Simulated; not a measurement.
# BiBr3: a relaxation, part 2 of 4

The task: find the equilibrium cell of BiBr3.

DFT PBE+D3(BJ), scalar-relativistic, plane waves, PAW. Earlier steps stand in the parts before.

### Step 3. A loose first relaxation

Input file input.yaml:

```yaml
crystal:
  lattice:
    - [3.6245, -6.264, 0.0]
    - [3.6245, 6.264, 0.0]
    - [-2.41871, 0.0, 6.4077]
  atoms:
    - { symbol: Bi, position: [0.825, 0.175, 0.0] }
    - { symbol: Bi, position: [0.175, 0.825, 0.0] }
    - { symbol: Br, position: [0.224, 0.224, 0.202] }
    - { symbol: Br, position: [0.776, 0.776, 0.798] }
    - { symbol: Br, position: [0.6, 0.962, 0.264] }
    - { symbol: Br, position: [0.038, 0.4, 0.736] }
    - { symbol: Br, position: [0.4, 0.038, 0.736] }
    - { symbol: Br, position: [0.962, 0.6, 0.264] }
basis:
  ecutwfc: 420
kpoints:
  mp_grid: { grid: [4, 4, 4] }
hamiltonian:
  xc: pbe
  dispersion: d3bj
scf:
  occupations: { method: gaussian, width: 0.1 }
output:
  forces: true
  stress: true
  eigenvalues: true
relax:
  adjacent_minimum: "off"
  f_tol: 0.05
  max_steps: 80
  cell: { stress_tol: 0.5 }
```

Command:

```console
$ dft run input.yaml --threads 2 --pin off --max-ram 5120MiB --backend cpu --events-out ev --progress --plain --runs-dir out
```

Output:

```text
Warning: RAYON_NUM_THREADS=2 ignored (pool sized by the plan → 2); use --threads N
Engine: dft, aarch64-unknown-linux-gnu
Pseudopotentials: kind: paw
Pseudopotential: Bi, paw, valence charge 15, recommended cutoff 420 eV (normal), Bi.paw
Pseudopotential: Br, paw, valence charge 7, recommended cutoff 420 eV (normal), Br.paw
Functional definition: PBE
  parameter kappa = 0.804
  parameter beta = 0.06672455060314922
  exchange = pbe_x(kappa = kappa, mu = beta*pi^2/3)
  correlation = pbe_c(beta = beta)
Crystal: 8 atoms, lattice volume = 290.959 Å³
Basis set: ecut = 420 eV, 5671 PW (Γ), exchange–correlation on 100×100×96 points (8 copies of the dense FFT grid, shifted against one another)
Bands: 44, of which v1, the nominal top of the filled ones, is band 36 counted from 1 (35 counted from 0)
Symmetry: 4 space group operations
Space group: C2/m (ITA 12), of the structure as read, at distance tolerance 6.6e-5 Å
k-points: 24 of 64
Non-local potential: Bi, projectors of the file, l = 0: 2, l = 1: 2, l = 2: 2, l = 3: 2
Non-local potential: Br, projectors of the file, l = 0: 2, l = 1: 2, l = 2: 2
PAW form: soft (Blöchl's): semilocal exchange-correlation on the pseudo side does not see the compensation charge
PAW one-centre angular grid: Bi, 590 points (default); XC on 64 Gauss nodes
PAW one-centre angular grid: Br, 110 points (default); XC on 64 Gauss nodes
Initial density: superposition of atomic densities (neutral atoms: chi_scale 0, normalization atom), corrected by the library's trained network
Initial wavefunctions: pseudopotential atomic-orbital guess
Functional: x = pbe(κ = 0.804, μ = 0.2195149727645171), c = pbe(β = 0.06672455060314922)
SCF iter   1: F=—  HF=-41499.678894 eV  |F-HF|=—  |Δ(HF+E_count)|=         —  Δρ=8.64e-4  dr2=1.75e-3  ethr=1.77e-3  ⟨swp⟩=11.3  Hψ=5587  notcnv=0
preconditioner: auto → Resta (q_TF=auto, 2.162 Å⁻¹)  ε∞=3.5  [insulator: Δε(μ)=2.625 eV  Ē_g=9.904 eV  σ=0.100 eV  W_gap=1.00  n_scr=48 (ndim 8)  ℏωp=15.7 eV  f_vac=0.136  D(μ)=0.00/eV (n_scr^D=0)  ε∞_Penn≈3.5]
SCF iter   2: F=—  HF=-41499.684233 eV  |F-HF|=—  |Δ(HF+E_count)|=   5.34e-3  Δρ=5.04e-4  dr2=8.51e-4  ethr=2.43e-6  ⟨swp⟩=3.0  Hψ=2518  notcnv=0
SCF iter   3: F=—  HF=-41499.684430 eV  |F-HF|=—  |Δ(HF+E_count)|=   1.97e-4  Δρ=2.35e-4  dr2=1.35e-4  ethr=1.18e-6  ⟨swp⟩=2.6  Hψ=1430  notcnv=0
SCF iter   4: F=—  HF=-41499.684580 eV  |F-HF|=—  |Δ(HF+E_count)|=   1.50e-4  Δρ=4.21e-5  dr2=5.84e-6  ethr=1.87e-7  ⟨swp⟩=2.0  Hψ=1633  notcnv=0
SCF iter   5: F=—  HF=-41499.684522 eV  |F-HF|=—  |Δ(HF+E_count)|=   5.77e-5  Δρ=1.63e-5  dr2=1.42e-6  ethr=8.11e-9  ⟨swp⟩=2.0  Hψ=1521  notcnv=0
SCF iter   6: F=-41499.684522 eV  HF=-41499.684522 eV  |F-HF|=3.42e-10  |Δ(HF+E_count)|=   2.68e-7  Δρ=3.60e-6  dr2=6.41e-8  ethr=1.39e-10  ⟨swp⟩=11.5  Hψ=6087  notcnv=0
SCF 1 converged in 6 iterations: F = -41499.684522 eV  dr2 = 6.41e-8
relax step   1: F+E_penalty+E_count = -41499.68452218 eV  Δ(F+E_penalty+E_count) = +0.000e0 eV  max|allowed force component| = 1.056e0 eV/Å  Δτ_max = 0.0000 Å  P = +3.198 GPa  Ω = 290.959 Å³  (6 SCF iters, dr2 threshold 1.00e-7 eV, accepted)
Crystal: 8 atoms, lattice volume = 300.335 Å³
Basis set: ecut = 420 eV, 5857 PW (Γ), exchange–correlation on 100×100×96 points (8 copies of the dense FFT grid, shifted against one another)
Initial density: handed on by an earlier stage of this run
Initial wavefunctions: those handed on with the density
iter 1 solved again at ethr=9.17e-5 eV; its pass at ethr=3.10e-3 eV (dr2=6.60e-2 eV) is discarded
SCF iter   1: F=—  HF=-41500.092743 eV  |F-HF|=—  |Δ(HF+E_count)|=         —  Δρ=4.14e-3  dr2=6.64e-2  ethr=9.17e-5  ⟨swp⟩=2.0  Hψ=6076  notcnv=0
preconditioner: auto → Resta (q_TF=auto, 2.150 Å⁻¹)  ε∞=3.7  [insulator: Δε(μ)=2.735 eV  Ē_g=9.465 eV  σ=0.100 eV  W_gap=1.00  n_scr=50 (ndim 8)  ℏωp=15.5 eV  f_vac=0.113  D(μ)=0.00/eV (n_scr^D=0)  ε∞_Penn≈3.7]
SCF iter   2: F=—  HF=-41500.077729 eV  |F-HF|=—  |Δ(HF+E_count)|=   1.50e-2  Δρ=2.09e-3  dr2=1.36e-2  ethr=9.17e-5  ⟨swp⟩=2.0  Hψ=1920  notcnv=0
SCF iter   3: F=—  HF=-41500.075021 eV  |F-HF|=—  |Δ(HF+E_count)|=   2.71e-3  Δρ=4.90e-4  dr2=1.13e-3  ethr=1.88e-5  ⟨swp⟩=2.5  Hψ=1702  notcnv=0
SCF iter   4: F=—  HF=-41500.075069 eV  |F-HF|=—  |Δ(HF+E_count)|=   4.80e-5  Δρ=1.25e-4  dr2=9.77e-5  ethr=1.58e-6  ⟨swp⟩=3.0  Hψ=1753  notcnv=0
SCF iter   5: F=—  HF=-41500.075015 eV  |F-HF|=—  |Δ(HF+E_count)|=   5.34e-5  Δρ=4.59e-5  dr2=1.27e-5  ethr=1.36e-7  ⟨swp⟩=2.0  Hψ=1485  notcnv=0
SCF iter   6: F=-41500.075024 eV  HF=-41500.075022 eV  |F-HF|=1.27e-6  |Δ(HF+E_count)|=   7.25e-6  Δρ=1.19e-5  dr2=7.68e-7  ethr=1.11e-9  ⟨swp⟩=9.1  Hψ=6263  notcnv=0
SCF 2 converged in 6 iterations: F = -41500.075024 eV  dr2 = 7.68e-7
relax step   2: F+E_penalty+E_count = -41500.07502366 eV  Δ(F+E_penalty+E_count) = -3.905e-1 eV  max|allowed force component| = 2.154e-1 eV/Å  Δτ_max = 0.1947 Å  P = -0.793 GPa  Ω = 300.335 Å³  energy of the carried Pulay correction = -9.813e-4 eV  (6 SCF iters, dr2 threshold 8.00e-7 eV, accepted)
Crystal: 8 atoms, lattice volume = 281.155 Å³
Basis set: ecut = 420 eV, 5501 PW (Γ), exchange–correlation on 100×100×96 points (8 copies of the dense FFT grid, shifted against one another)
iter 1 solved again at ethr=1.54e-4 eV; its pass at ethr=3.10e-3 eV (dr2=1.11e-1 eV) is discarded
SCF iter   1: F=—  HF=-41500.210308 eV  |F-HF|=—  |Δ(HF+E_count)|=         —  Δρ=6.03e-3  dr2=1.12e-1  ethr=1.54e-4  ⟨swp⟩=1.8  Hψ=6307  notcnv=0
preconditioner: auto → Resta (q_TF=auto, 2.174 Å⁻¹)  ε∞=3.8  [insulator: Δε(μ)=2.660 eV  Ē_g=9.558 eV  σ=0.100 eV  W_gap=1.00  n_scr=48 (ndim 8)  ℏωp=16.0 eV  f_vac=0.058  D(μ)=0.00/eV (n_scr^D=0)  ε∞_Penn≈3.8]
SCF iter   2: F=—  HF=-41500.184930 eV  |F-HF|=—  |Δ(HF+E_count)|=   2.54e-2  Δρ=2.98e-3  dr2=2.16e-2  ethr=1.54e-4  ⟨swp⟩=2.0  Hψ=1921  notcnv=0
SCF iter   3: F=—  HF=-41500.181315 eV  |F-HF|=—  |Δ(HF+E_count)|=   3.62e-3  Δρ=7.26e-4  dr2=1.92e-3  ethr=3.01e-5  ⟨swp⟩=2.3  Hψ=1822  notcnv=0
SCF iter   4: F=—  HF=-41500.181549 eV  |F-HF|=—  |Δ(HF+E_count)|=   2.34e-4  Δρ=1.66e-4  dr2=1.31e-4  ethr=2.67e-6  ⟨swp⟩=2.0  Hψ=1680  notcnv=0
SCF iter   5: F=—  HF=-41500.181588 eV  |F-HF|=—  |Δ(HF+E_count)|=   3.86e-5  Δρ=4.87e-5  dr2=1.13e-5  ethr=1.82e-7  ⟨swp⟩=2.0  Hψ=1486  notcnv=0
SCF iter   6: F=—  HF=-41500.181601 eV  |F-HF|=—  |Δ(HF+E_count)|=   1.29e-5  Δρ=1.49e-5  dr2=1.04e-6  ethr=1.57e-8  ⟨swp⟩=2.0  Hψ=1927  notcnv=0
SCF iter   7: F=-41500.181602 eV  HF=-41500.181602 eV  |F-HF|=1.14e-7  |Δ(HF+E_count)|=   1.23e-6  Δρ=3.84e-6  dr2=7.44e-8  ethr=1.11e-9  ⟨swp⟩=9.5  Hψ=5409  notcnv=0
SCF 3 converged in 7 iterations: F = -41500.181602 eV  dr2 = 7.44e-8
relax step   3: F+E_penalty+E_count = -41500.18160208 eV  Δ(F+E_penalty+E_count) = -1.066e-1 eV  max|allowed force component| = 5.195e-2 eV/Å  Δτ_max = 0.1894 Å  P = +0.256 GPa  Ω = 281.155 Å³  energy of the carried Pulay correction = +1.061e-3 eV  (7 SCF iters, dr2 threshold 8.00e-7 eV, accepted)
Crystal: 8 atoms, lattice volume = 284.829 Å³
Basis set: ecut = 420 eV, 5561 PW (Γ), exchange–correlation on 100×100×96 points (8 copies of the dense FFT grid, shifted against one another)
iter 1 solved again at ethr=5.35e-6 eV; its pass at ethr=3.10e-3 eV (dr2=3.85e-3 eV) is discarded
SCF iter   1: F=—  HF=-41500.188159 eV  |F-HF|=—  |Δ(HF+E_count)|=         —  Δρ=1.19e-3  dr2=3.90e-3  ethr=5.35e-6  ⟨swp⟩=2.2  Hψ=6572  notcnv=0
preconditioner: auto → Resta (q_TF=auto, 2.169 Å⁻¹)  ε∞=3.7  [insulator: Δε(μ)=2.702 eV  Ē_g=9.568 eV  σ=0.100 eV  W_gap=1.00  n_scr=48 (ndim 8)  ℏωp=15.9 eV  f_vac=0.069  D(μ)=0.00/eV (n_scr^D=0)  ε∞_Penn≈3.7]
SCF iter   2: F=—  HF=-41500.187440 eV  |F-HF|=—  |Δ(HF+E_count)|=   7.19e-4  Δρ=6.12e-4  dr2=8.61e-4  ethr=5.35e-6  ⟨swp⟩=2.0  Hψ=1920  notcnv=0
SCF iter   3: F=—  HF=-41500.187364 eV  |F-HF|=—  |Δ(HF+E_count)|=   7.55e-5  Δρ=1.31e-4  dr2=6.56e-5  ethr=1.20e-6  ⟨swp⟩=2.5  Hψ=1690  notcnv=0
SCF iter   4: F=—  HF=-41500.187308 eV  |F-HF|=—  |Δ(HF+E_count)|=   5.69e-5  Δρ=3.21e-5  dr2=4.58e-6  ethr=9.11e-8  ⟨swp⟩=2.9  Hψ=1796  notcnv=0
SCF iter   5: F=—  HF=-41500.187311 eV  |F-HF|=—  |Δ(HF+E_count)|=   3.54e-6  Δρ=8.70e-6  dr2=3.90e-7  ethr=6.36e-9  ⟨swp⟩=2.0  Hψ=1509  notcnv=0
SCF iter   6: F=-41500.187312 eV  HF=-41500.187312 eV  |F-HF|=3.97e-8  |Δ(HF+E_count)|=   4.78e-7  Δρ=2.78e-6  dr2=4.17e-8  ethr=2.34e-10  ⟨swp⟩=9.0  Hψ=5369  notcnv=0
SCF 4 converged in 6 iterations: F = -41500.187312 eV  dr2 = 4.17e-8
relax step   4: F+E_penalty+E_count = -41500.18731158 eV  Δ(F+E_penalty+E_count) = -5.710e-3 eV  max|allowed force component| = 2.237e-2 eV/Å  Δτ_max = 0.0537 Å  P = +0.023 GPa  Ω = 284.829 Å³  energy of the carried Pulay correction = +6.589e-4 eV  (6 SCF iters, dr2 threshold 1.69e-7 eV, accepted)
Basis set: ecut = 420 eV, 5561 PW (Γ), exchange–correlation on 96×96×96 points (8 copies of the dense FFT grid, shifted against one another)
Initial wavefunctions: pseudopotential atomic-orbital guess (no wavefunctions were taken with the density)
iter 1 solved again at ethr=1.21e-6 eV; its pass at ethr=3.10e-3 eV (dr2=8.74e-4 eV) is discarded
SCF iter   1: F=—  HF=-41500.186529 eV  |F-HF|=—  |Δ(HF+E_count)|=         —  Δρ=1.99e-5  dr2=1.97e-7  ethr=1.21e-6  ⟨swp⟩=3.2  Hψ=8331  notcnv=0
eigensolver tolerance schedule: the retry pair's looser diagonalisation over-reported the residual by 4426.72 of it (diagonalisation noise at an unbounded share of the residual, at the tolerance the schedule requests for it); recorded, not acted on — ethr = c·dr2/N_el stays at c = 1.0e-1
preconditioner: auto → Resta (q_TF=auto, 2.169 Å⁻¹)  ε∞=3.8  [insulator: Δε(μ)=2.695 eV  Ē_g=9.563 eV  σ=0.100 eV  W_gap=1.00  n_scr=48 (ndim 8)  ℏωp=15.9 eV  f_vac=0.068  D(μ)=0.00/eV (n_scr^D=0)  ε∞_Penn≈3.8]
SCF iter   2: F=—  HF=-41500.186659 eV  |F-HF|=—  |Δ(HF+E_count)|=   1.30e-4  Δρ=1.12e-5  dr2=7.51e-8  ethr=2.74e-10  ⟨swp⟩=3.4  Hψ=2664  notcnv=0
SCF iter   3: F=—  HF=-41500.186661 eV  |F-HF|=—  |Δ(HF+E_count)|=   1.52e-6  Δρ=3.13e-6  dr2=1.99e-8  ethr=1.04e-10  ⟨swp⟩=2.0  Hψ=1920  notcnv=0
SCF iter   4: F=-41500.186661 eV  HF=-41500.186661 eV  |F-HF|=3.64e-11  |Δ(HF+E_count)|=   6.29e-9  Δρ=1.39e-6  dr2=4.38e-9  ethr=1.11e-11  ⟨swp⟩=9.5  Hψ=4503  notcnv=0
SCF 5 converged in 4 iterations: F = -41500.186661 eV  dr2 = 4.38e-9
relax step   5: F+E_penalty+E_count = -41500.18666096 eV  Δ(F+E_penalty+E_count) = +6.506e-4 eV  max|allowed force component| = 2.243e-2 eV/Å  Δτ_max = 0.0000 Å  P = +0.023 GPa  Ω = 284.829 Å³  stress off target by 3.67e-2 GPa  SCF on the basis re-selected at this cell (its energy is not comparable with the rows above)  (4 SCF iters)
basis re-selected at this cell: Δ(F+E_penalty+E_count) = +6.506e-4 eV, ΔP = -0.000 GPa vs the last step (what re-selecting the basis moved, of the pressure what is left beyond the Pulay correction that the steps carried, after the strain that the cell walked since its last selection, with what the two solves' SCF thresholds leave and, on support functions, any second-order correction that the steps lacked; it is no measure of the basis error at this ecutwfc). The dense FFT grid was sized anew with the basis: this SCF ran on 48×48×48 points, the steps before it on 50×50×48, so part of this shift can come from that change (see relax.cell in the input reference). This SCF's stress stands 3.67e-2 GPa from its target on what of the cell is left free (relax.cell.stress_tol is 5.00e-1 GPa) and its largest allowed force component is 2.24e-2 eV/Å (relax.f_tol is 5.00e-2 eV/Å): within both
SCF converged after 4 iterations
Free energy (F): -41500.186661 eV
Harris-Foulkes:  -41500.186661 eV  (|F-HF|=3.64e-11)
Internal energy: -41500.186661 eV  (E = F + TS)
E sigma→0 (E₀):  -41500.186661 eV
Fermi energy:    4.036778 eV
--- Per-component energies (eV) ---
  E_band       = -508.416203
  E_kinetic    = 1397.413600
  E_local      = -5785.333765  (includes V_loc(G=0)·N_el)
  E_nonlocal   = 1547.655523
  E_hartree    = 1940.224153
  E_xc         = -1887.969849
  E_vxc        = -907.106270  (∫ρ·V_xc dr)
  E_paw        = -34805.412305  (= ΣΔE_a)
  E_vpaw       = -641.495536  (= ΣTr[D̂ρ^β])
  E_aug_tail   = -0.000873  (compensation charges beyond the density's cutoff)
  E_ewald      = -3904.769510
  E_disp       = -1.993635  (pairwise vdW)
  E_smearing   = -0.000000  (= −TS)
  E_closure    = 0.000000  (closes the sum)
  Σ components = -41500.186661   (vs F -41500.186661, Δ=0.00e0)
--- Forces (eV/Å), atoms counted from 1 ---
  atom   1  Bi    -0.00000000     0.02243109     0.00000000
  atom   2  Bi     0.00000000    -0.02243109    -0.00000000
  atom   3  Br    -0.00067515    -0.00000000     0.00874032
  atom   4  Br     0.00067515     0.00000000    -0.00874032
  atom   5  Br    -0.00830061     0.00092445    -0.00453985
  atom   6  Br     0.00830061     0.00092445     0.00453985
  atom   7  Br     0.00830061    -0.00092445     0.00453985
  atom   8  Br    -0.00830061    -0.00092445    -0.00453985
  max |Σ_I F_I| component: 3.47e-18 eV/Å
--- Stress (GPa, compression-positive) ---
        0.014575       0.000000       0.002002
        0.000000       0.036684       0.000000
        0.002002       0.000000       0.017248
  P = ⅓ Tr σ = 0.0228 GPa (0.228 kbar)
--- Band table (eV; the first three rows and the last of 24) ---
  k-point 0: bands = ["-19.6394", "-19.6390", "-19.6320", "-19.6318", "-19.6187", "-19.6151", "-19.6148", "-19.6111", "-19.6108", "-19.6080", "-11.5471", "-10.6806", "-10.6411", "-10.6377", "-10.5349", "-10.5332", "-7.2439", "-6.4327", "-0.8000", "-0.7748", "-0.4812", "0.0347", "0.1473", "0.5901", "0.8514", "1.2725", "1.3902", "1.4913", "1.5556", "1.9335", "2.0048", "2.0723", "2.1214", "2.1373", "2.3379", "2.5003", "5.5641", "6.1160", "6.2784", "6.4757", "6.7568", "7.3525", "9.1403", "10.9261"]
  k-point 1: bands = ["-19.6394", "-19.6389", "-19.6320", "-19.6318", "-19.6187", "-19.6151", "-19.6148", "-19.6111", "-19.6108", "-19.6080", "-11.4923", "-10.7623", "-10.6415", "-10.6390", "-10.5346", "-10.5319", "-7.2439", "-6.3822", "-0.7422", "-0.7220", "-0.6445", "0.0803", "0.1330", "0.4624", "0.9970", "1.3078", "1.3646", "1.5248", "1.5788", "1.8042", "1.9909", "1.9977", "2.0705", "2.1615", "2.4765", "2.5517", "5.4643", "6.1671", "6.1711", "6.6537", "6.6653", "7.3340", "9.5615", "10.8924"]
  k-point 2: bands = ["-19.6394", "-19.6389", "-19.6320", "-19.6318", "-19.6187", "-19.6151", "-19.6148", "-19.6111", "-19.6108", "-19.6080", "-11.4232", "-10.8575", "-10.6418", "-10.6405", "-10.5344", "-10.5305", "-7.2438", "-6.3321", "-0.8430", "-0.6946", "-0.5319", "-0.0154", "0.1755", "0.3679", "1.2001", "1.2516", "1.4109", "1.4553", "1.5663", "1.6716", "1.9355", "1.9854", "2.1217", "2.1845", "2.4811", "2.6895", "5.3841", "6.1202", "6.2937", "6.4600", "6.7534", "7.3535", "10.0107", "11.0382"]
  k-point 23: bands = ["-19.6459", "-19.6435", "-19.6273", "-19.6251", "-19.6200", "-19.6191", "-19.6161", "-19.6090", "-19.6076", "-19.6071", "-11.1716", "-10.9542", "-10.7238", "-10.6874", "-10.6296", "-10.5565", "-6.9137", "-6.5994", "-0.7725", "-0.3157", "-0.2247", "-0.0332", "0.1175", "0.7118", "0.9415", "1.0565", "1.2531", "1.2852", "1.5965", "1.7290", "1.8598", "1.9789", "2.0032", "2.0115", "2.3233", "2.3739", "5.8227", "6.1834", "6.6362", "6.6859", "6.8339", "6.9761", "10.0864", "10.1961"]
--- Relaxed structure (4 steps of the walk, 4 accepted, 1 SCFs on fresh bases) ---
  F+E_penalty+E_count = -41500.18666096 eV   max|allowed force component| = 2.243e-2 eV/Å   (the final SCF, on the basis selected at the relaxed cell)
  cell:  # Å, volume = 284.8291 Å³
    - [3.5803911321508863, -6.183981415240004, -0.0007044555354293133]
    - [3.5803911321508863, 6.183981415240004, -0.0007044555354293133]
    - [-2.39052056145097, 0.0, 6.432613745895467]
  atoms:
    - { symbol: Bi, position: [0.8335615311240963, 0.1664384688759035, 4.2012834183813297e-19] }
    - { symbol: Bi, position: [0.1664384688759035, 0.8335615311240963, 4.2012834183813297e-19] }
    - { symbol: Br, position: [0.24536029222262604, 0.24536029222262604, 0.26132496908094793] }
    - { symbol: Br, position: [0.7546397077773741, 0.7546397077773741, 0.7386750309190523] }
    - { symbol: Br, position: [0.5859860834129105, 0.9249796934432408, 0.2569474650644405] }
    - { symbol: Br, position: [0.07502030655675929, 0.4140139165870897, 0.7430525349355597] }
    - { symbol: Br, position: [0.4140139165870897, 0.07502030655675929, 0.7430525349355597] }
    - { symbol: Br, position: [0.9249796934432408, 0.5859860834129105, 0.2569474650644405] }
```

Run time: 61 s. Hardware: 2 threads of Arm Neoverse V1, shared host; peak memory 0.66 GiB.

Relaxation path:

```csv
step,energy from step 1 (eV/cell),largest force component (eV/Å),pressure (GPa),volume (Å³)
1,0.0000,1.0563,3.20,290.96
2,-0.3905,0.2154,-0.79,300.34
3,-0.4971,0.0519,0.26,281.16
4,-0.5028,0.0224,0.02,284.83
5,-0.5021,0.0224,0.02,284.83
```

Step 1 is the start. Step 5 repeats the geometry before it on a plane-wave basis chosen anew for that cell, so its energy need not be comparable with the rows above.

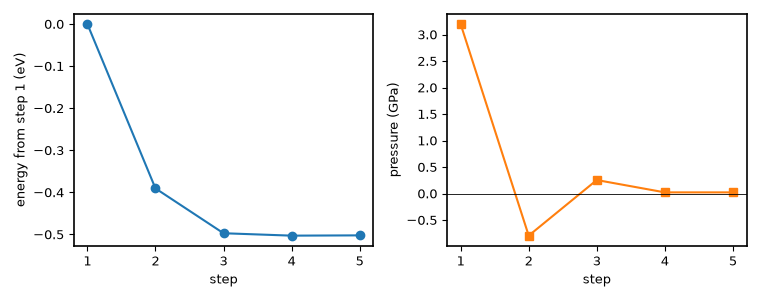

Energy and pressure along the relaxation.

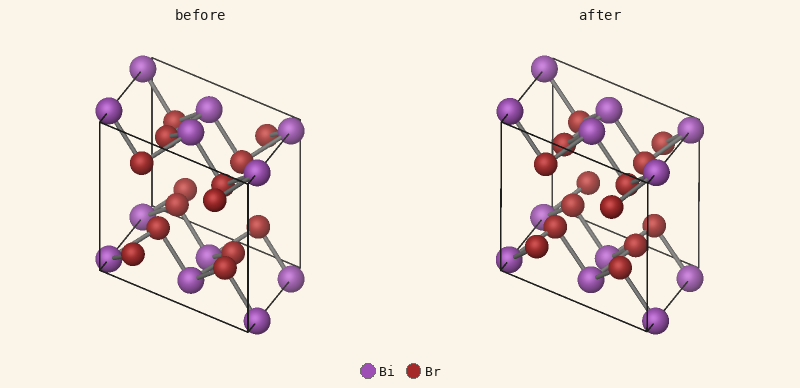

Before and after, at one scale.

Lengths and angles in the start's conventional setting:

|  | before | after | change |
| --- | --- | --- | --- |
| a (Å) | 7.249 | 7.161 | -1.2 % |
| b (Å) | 12.528 | 12.368 | -1.3 % |
| c (Å) | 6.849 | 6.862 | +0.2 % |
| β (°) | 110.68 | 110.40 | -0.3 % |
| volume (Å³/atom) | 36.37 | 35.60 | -2.1 % |
| shortest distance (Å) | 2.788 | 2.885 | +3.5 % |
| space group (0.01 Å) | C2/m | C2/m | same |

The run keeps the 4 symmetry operations of the start, so it could not have lowered the symmetry.

(Part 2 of 4 ends here.)
